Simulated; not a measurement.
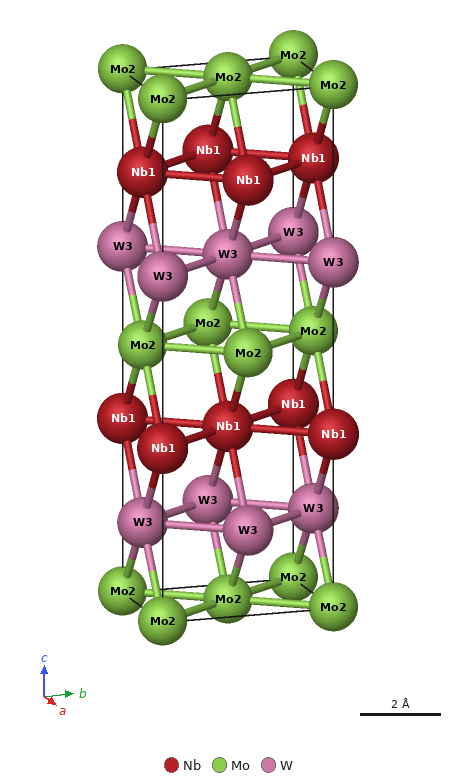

**Figure 1.** The structure (ball-and-stick view of the cell 4 times as large as that of the calculation, set on its symmetry axes, seen slightly off an axis; atoms are numbered from 1 in the order of the input). Near neighbours in the crystal (not all of them lie inside the picture): Nb has 2 Mo at 2.81 Å, 4 Nb at 2.78 Å and 2 W at 2.82 Å; Mo has 4 Mo at 2.78 Å, 2 Nb at 2.81 Å and 2 W at 2.70 Å; W has 2 Mo at 2.70 Å, 2 Nb at 2.82 Å and 4 W at 2.78 Å.

# NbMoW: single-point calculation

- system: NbMoW (Fmm2, 3 atoms in the cell)
- method: DFT PBE, scalar-relativistic, plane waves, PAW, no spin polarisation

The structure derives from a Materials Project entry. It belongs to a series of runs on one base structure; here: input drawn at random. Figures and captions count atoms from 1; the log counts them from 0 in places.

The input
```yaml
crystal:
  lattice:
    - [0.0, 2.27316204, 6.80817098]
    - [1.60428321, 0.0, 6.80817098]
    - [1.60428321, 2.27316204, 0.0]
  atoms:
    - { symbol: Nb, position: [0.66632246, 0.66632246, 0.33367754] }
    - { symbol: Mo, position: [0.99674895, 0.99674895, 0.00325105] }
    - { symbol: W, position: [0.33692958, 0.33692958, 0.66307042] }
basis:
  ecutwfc: "39 Ry"
kpoints:
  mp_grid: { grid: [6, 6, 6] }
hamiltonian:
  xc: pbe
scf:
  occupations: { method: gaussian, width: 0.1 }
output:
  forces: true
  stress: true
  eigenvalues: true
```

Hardware: 1 thread of an x86-64 CPU, shared host.

Run as:
```bash
dft run input.yaml --threads 1 --pin off --max-ram 1331MiB --backend cpu --events-out ev --progress --plain --runs-dir out
```

Log
```
basis.fft_grid_basis auto: the FFT boxes are laid along the combinations [[1, -1, 0], [0, 1, 0], [0, 0, 1]] of the cell's own vectors, 2.782, 6.995 and 2.782 Å long. The dense box has 24×54×24 points. Along the cell's own vectors, as sized, it would have 54×54×24, 2.25 times as many. basis.fft_grid_basis: typed keeps the cell's own vectors: state it where this run's energies or levels are differenced outside the engine with another run's, or held beside a run that keeps those vectors.
Engine: dft, x86_64-unknown-linux-gnu
Pseudopotentials: kind: paw
Pseudopotential: Nb, paw, valence charge 13, recommended cutoff 420 eV (normal), Nb.paw
Pseudopotential: Mo, paw, valence charge 14, recommended cutoff 420 eV (normal), Mo.paw
Pseudopotential: W, paw, valence charge 14, recommended cutoff 420 eV (normal), W.paw
Functional definition: PBE
  parameter kappa = 0.804
  parameter beta = 0.06672455060314922
  exchange = pbe_x(kappa = kappa, mu = beta*pi^2/3)
  correlation = pbe_c(beta = beta)
Crystal: 3 atoms, lattice volume = 49.656 Å³
Basis set: ecut = 530.622031796766 eV, 1395 PW (Γ), FFT grids on a1−a2, a2, a3, exchange–correlation on 48×108×48 points (8 copies of the dense FFT grid, shifted against one another)
Bands: 25, of which v1, the nominal top of the filled ones, is band 21 counted from 1 (20 counted from 0)
Symmetry: 4 space group operations
Space group: Fmm2 (ITA 42), of the structure as read, at distance tolerance 3.7e-5 Å
k-points: 46 of 216 (time reversal used)
Non-local potential: Nb, projectors of the file, l = 0: 3, l = 1: 2, l = 2: 2, l = 3: 1
Non-local potential: Mo, projectors of the file, l = 0: 3, l = 1: 2, l = 2: 2, l = 3: 1
Non-local potential: W, projectors of the file, l = 0: 3, l = 1: 2, l = 2: 2, l = 3: 1
PAW form: soft (Blöchl's): semilocal exchange-correlation on the pseudo side does not see the compensation charge
PAW one-centre angular grid: Nb, 590 points (default); XC on 64 Gauss nodes
PAW one-centre angular grid: Mo, 590 points (default); XC on 64 Gauss nodes
PAW one-centre angular grid: W, 590 points (default); XC on 64 Gauss nodes
Initial density: superposition of atomic densities (neutral atoms: chi_scale 0, normalization atom), corrected by the library's trained network
Initial wavefunctions: pseudopotential atomic-orbital guess
Functional: x = pbe(κ = 0.804, μ = 0.2195149727645171), c = pbe(β = 0.06672455060314922)
SCF iter   1: F=—  HF=-19893.342978 eV  |F-HF|=—  |Δ(HF+E_count)|=         —  Δρ=5.25e-3  dr2=6.49e-2  ethr=1.77e-3  ⟨swp⟩=5.0  Hψ=4747  notcnv=0
preconditioner: auto → Kerker (q_TF=auto, 2.643 Å⁻¹)  [metal: Δε(μ)=0.033 eV  Ē_g=4.494 eV  σ=0.100 eV  W_gap=0.18  n_scr=12 (ndim 8)  ℏωp=21.7 eV  f_vac=0.000  D(μ)=3.14/eV (n_scr^D=40)]
SCF iter   2: F=—  HF=-19893.339503 eV  |F-HF|=—  |Δ(HF+E_count)|=   3.47e-3  Δρ=2.72e-3  dr2=1.80e-2  ethr=1.58e-4  ⟨swp⟩=1.0  Hψ=1518  notcnv=0
SCF iter   3: F=—  HF=-19893.338135 eV  |F-HF|=—  |Δ(HF+E_count)|=   1.37e-3  Δρ=4.17e-4  dr2=1.73e-4  ethr=4.39e-5  ⟨swp⟩=1.6  Hψ=1186  notcnv=0
SCF iter   4: F=—  HF=-19893.338087 eV  |F-HF|=—  |Δ(HF+E_count)|=   4.77e-5  Δρ=8.50e-5  dr2=1.54e-5  ethr=4.22e-7  ⟨swp⟩=2.0  Hψ=1473  notcnv=0
SCF iter   5: F=—  HF=-19893.338084 eV  |F-HF|=—  |Δ(HF+E_count)|=   2.89e-6  Δρ=1.96e-5  dr2=2.44e-7  ethr=3.76e-8  ⟨swp⟩=2.1  Hψ=1395  notcnv=0
SCF iter   6: F=-19893.338084 eV  HF=-19893.338084 eV  |F-HF|=2.82e-9  |Δ(HF+E_count)|=   3.46e-8  Δρ=3.80e-6  dr2=7.07e-9  ethr=2.44e-10  ⟨swp⟩=6.0  Hψ=4415  notcnv=0
SCF 1 converged in 6 iterations: F = -19893.338084 eV  dr2 = 7.07e-9
  greatest PAW one-centre occupation: 1.000 electrons in one spin orbital (limit 2), on the W atom at site 2 (counted from 0), in its partial waves of l = 0
```

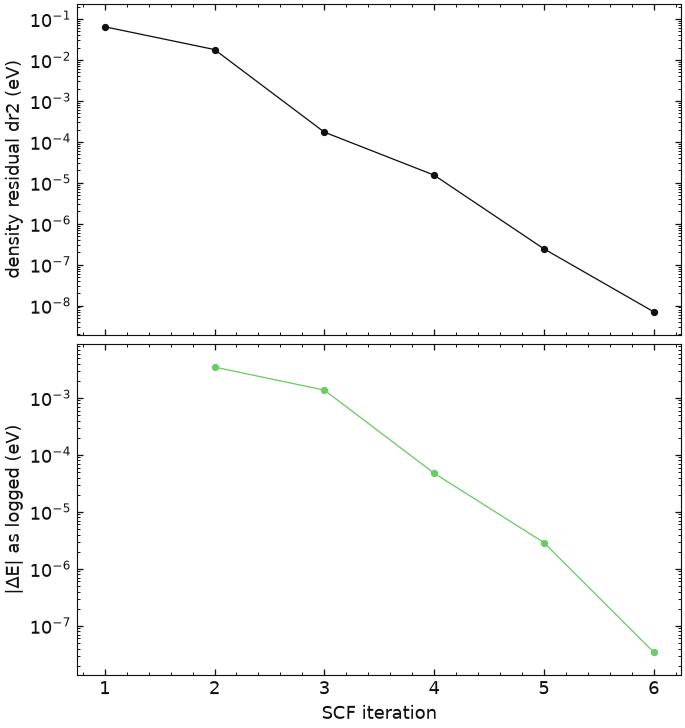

**Figure 2.** Convergence of the self-consistent field: density residual dr2 and size of the energy change against the SCF iteration. The residual falls at every step.

```
SCF converged after 6 iterations
Free energy (F): -19893.338084 eV
Harris-Foulkes:  -19893.338084 eV  (|F-HF|=2.82e-9)
Internal energy: -19893.322382 eV  (E = F + TS)
E sigma→0 (E₀):  -19893.330233 eV
Entropy (-TS):   -0.015703 eV (-5.234 meV/atom)
Fermi energy:    20.002525 eV
--- Per-component energies (eV) ---
  E_band       = -213.640966
  E_kinetic    = 1285.557196
  E_local      = -2124.641577  (includes V_loc(G=0)·N_el)
  E_nonlocal   = 262.754671
  E_hartree    = 710.040123
  E_xc         = -626.217262
  E_vxc        = -681.110795  (∫ρ·V_xc dr)
  E_paw        = -14836.936752  (= ΣΔE_a)
  E_vpaw       = -376.280523  (= ΣTr[D̂ρ^β])
  E_aug_tail   = -0.000021  (compensation charges beyond the density's cutoff)
  E_ewald      = -4563.878760
  E_smearing   = -0.015703  (= −TS)
  E_closure    = 0.000000  (closes the sum)
  Σ components = -19893.338084   (vs F -19893.338084, Δ=0.00e0)
--- Forces (eV/Å), atoms counted from 1 ---
  atom   1  Nb     0.00000000     0.00000000    -0.01242211
  atom   2  Mo     0.00000000     0.00000000     0.15766277
  atom   3  W      0.00000000     0.00000000    -0.14523451
  max |Σ_I F_I| component: 6.15e-6 eV/Å
--- Stress (GPa, compression-positive) ---
       -0.150077       0.000000       0.000000
        0.000000       0.639217       0.000000
        0.000000       0.000000       0.439293
  P = ⅓ Tr σ = 0.3095 GPa (3.095 kbar)
--- Band table (eV; the first three rows and the last of 46) ---
  k-point 0: bands = ["-53.5665", "-40.6690", "-34.2701", "-17.9030", "-17.4950", "-17.2921", "-14.7579", "-14.3534", "-14.1814", "-10.3796", "-9.7883", "-9.5310", "12.4238", "15.1295", "15.9289", "17.5180", "18.2293", "19.4325", "19.4889", "19.5402", "19.7121", "20.0044", "21.9574", "22.1122", "22.5063"]
  k-point 1: bands = ["-53.5525", "-40.6427", "-34.2281", "-17.8752", "-17.6470", "-17.3662", "-14.7286", "-14.5113", "-14.2508", "-10.3443", "-10.0292", "-9.6340", "13.3280", "15.8712", "16.5985", "17.5681", "18.2519", "18.5468", "18.9696", "19.2645", "19.3844", "20.5043", "21.6137", "21.8316", "22.3193"]
  k-point 2: bands = ["-53.5246", "-40.5895", "-34.1429", "-18.0367", "-17.8188", "-17.4089", "-14.9165", "-14.6751", "-14.2849", "-10.6243", "-10.2700", "-9.6868", "14.9671", "15.9635", "16.6697", "17.5553", "17.8536", "18.3469", "18.7591", "19.1977", "20.0354", "21.5981", "22.1282", "22.6022", "23.1074"]
  k-point 45: bands = ["-53.5665", "-40.6690", "-34.2701", "-17.9071", "-17.4951", "-17.2921", "-14.7471", "-14.3531", "-14.1814", "-10.3896", "-9.7887", "-9.5310", "12.9328", "14.6155", "15.4591", "17.3346", "18.7626", "19.2074", "19.3259", "19.4698", "20.0954", "21.2958", "21.5524", "21.8869", "22.0888"]
```

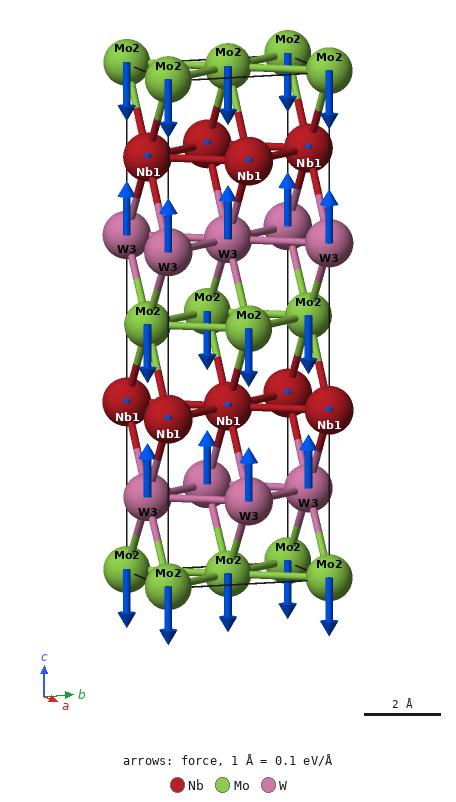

**Figure 3.** Forces on the atoms as blue arrows (ball-and-stick view of the cell 4 times as large as that of the calculation, set on its symmetry axes, seen slightly off an axis; atoms are numbered from 1 in the order of the input). The largest act on Mo2 (0.16 eV/Å); W3 (0.15 eV/Å). The geometry is not a stationary point of this energy.

Key numbers

```tsv
quantity	value
outcome	converged
space group (tolerance 0.01 Å)	Fmm2 (42)
electrons treated	41
free energy	−19893.3381 eV
Fermi energy	20.003 eV
gap on the k-point mesh	none (metallic)
pressure	0.31 GPa
largest force (length of the vector)	0.158 eV/Å
wall time	11 s
peak memory	0.42 GiB
```

Spin–orbit coupling is left out, which matters for W.
